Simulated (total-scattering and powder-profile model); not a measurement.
# A simulated diffractometer scan of SrSi

SrSi in the orthorhombic space group Cmcm, a = 4.830 Å, b = 11.330 Å and c = 4.040 Å. The scan is simulated, not measured: kinematic lines for Co Kα₁ and Kα₂ radiation, an instrument's peak width, crystallites of 100 nm and a microstrain of 0.05 %, a background and counting noise; each point is the mean of eight steps.

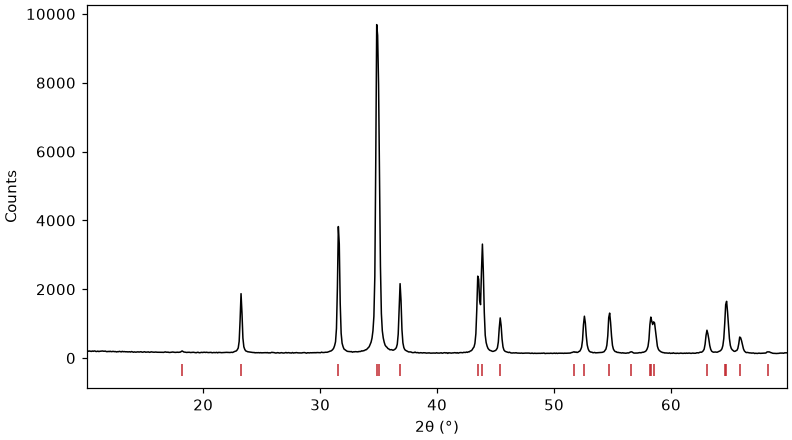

The ticks mark the lines that reach 0.4 % of the strongest. Of the 17 that reach 3 % of the strongest, 14 form maxima of their own and three merge with neighbours. The highest peak, at 34.85°, is made mainly by two lines that merge: (111) and (130). Kα₂ sets a second peak of half the height beside each line, 0.16° higher for (042) at 65.9°, where a line is 0.22° wide, so that the two merge.
